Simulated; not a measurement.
**NiS$_{2}$: density, localisation and related maps**

```cif
data_structure
_symmetry_space_group_name_H-M 'P 1'
_symmetry_Int_Tables_number 1
_cell_length_a 5.6873
_cell_length_b 5.6873
_cell_length_c 5.6873
_cell_angle_alpha 90.000
_cell_angle_beta 90.000
_cell_angle_gamma 90.000
_cell_volume 183.96
loop_
_atom_site_label
_atom_site_type_symbol
_atom_site_fract_x
_atom_site_fract_y
_atom_site_fract_z
_atom_site_occupancy
Ni1 Ni 0.00000 0.50000 0.50000 1
Ni2 Ni 0.50000 0.50000 0.00000 1
Ni3 Ni 0.50000 0.00000 0.50000 1
Ni4 Ni 0.00000 0.00000 0.00000 1
S1 S 0.39550 0.10450 0.89550 1
S2 S 0.10450 0.89550 0.39550 1
S3 S 0.89550 0.39550 0.10450 1
S4 S 0.60450 0.60450 0.60450 1
S5 S 0.60450 0.89550 0.10450 1
S6 S 0.89550 0.10450 0.60450 1
S7 S 0.10450 0.60450 0.89550 1
S8 S 0.39550 0.39550 0.39550 1
```

Space group Pa-3; the SCF solution may not be the lowest one; the program warned that another magnetic order may lie lower; spin-polarised.

The calculation used an electronic-structure code, Kohn-Sham DFT of a periodic cell, r2SCAN, built-in PAW.

In a PAW calculation such maps are meaningful between the atoms, not at the nuclei.

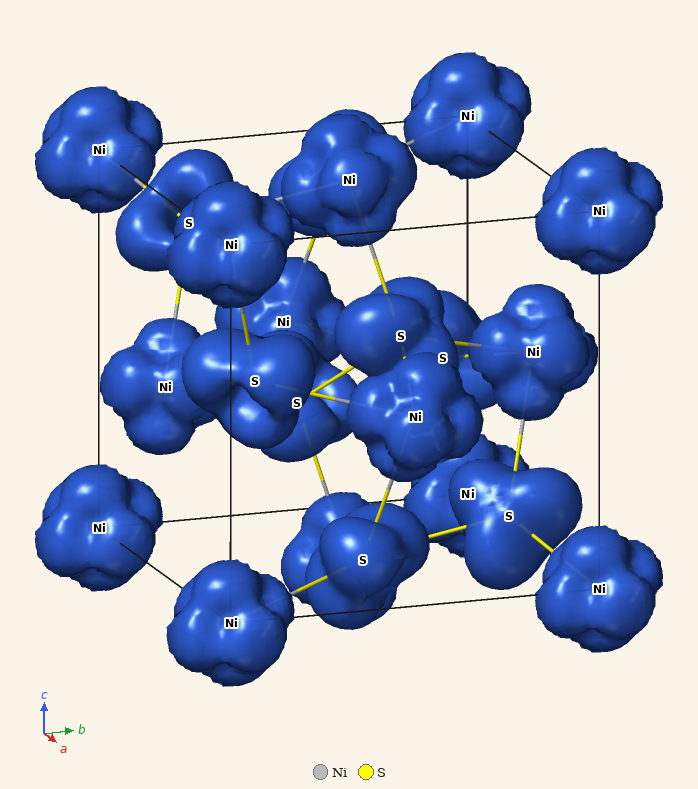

Figure 1. Isosurfaces of the magnetisation density (up minus down) at +0.04 (blue) and −0.04 e/Å³ (red), seen slightly off an axis. Sticks mark near contacts.

> Describe the spin distribution.

The spin density sits on Ni: +1.4 μB (×4) in one cell of 12 atoms, with smaller moments on other sites: S (up to +0.16 μB): parallel moments (a ferromagnetic arrangement) in this solution. The cell of the calculation (12 atoms) carries 7.7 μB of net spin moment. Only one sign reaches the isovalue.

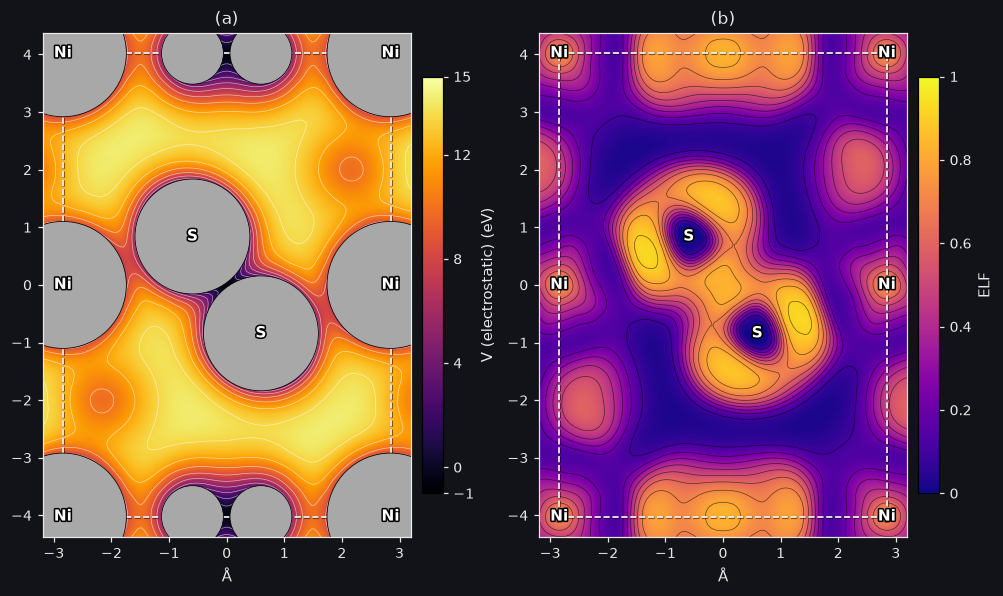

Figure 2. (a) electrostatic potential energy of an electron; (b) electron localisation function on the (110) plane of the conventional cell. Grey discs cover the atomic cores in the potential map.

> Describe what can be read from this map.

The plane passes through Ni and S nuclei.
Atoms just off the plane (S, 0.8 Å away) can leave unmarked features too.
S–S (2.06 Å): the ELF peaks at about 0.85 between the atoms.
Ni–S (2.40 Å): the ELF peaks at about 0.90 in the valence shell of S, 0.8 Å from its nucleus, and is about 0.55 at the midpoint.
The features right at Ni lie inside the PAW spheres, where the map follows smoothed inner orbitals and isn't to be read closely.
Outside the cores the potential energy rises away from the atoms and is highest about 1.9 Å from the nearest atoms; its zero is arbitrary.

Timing: the r2SCAN band structure behind this (12 atoms in its input) took 63 s of wall time on 4 threads of Intel Xeon Platinum 8259CL (Skylake/Cascade Lake), with a peak memory of 1.8 GiB. Launch command: `dft run input.yaml --threads 4 --pin off --max-ram 11264MiB --backend cpu --events-out ev --progress --plain --runs-dir out`. The host was shared, and the program was a development build.
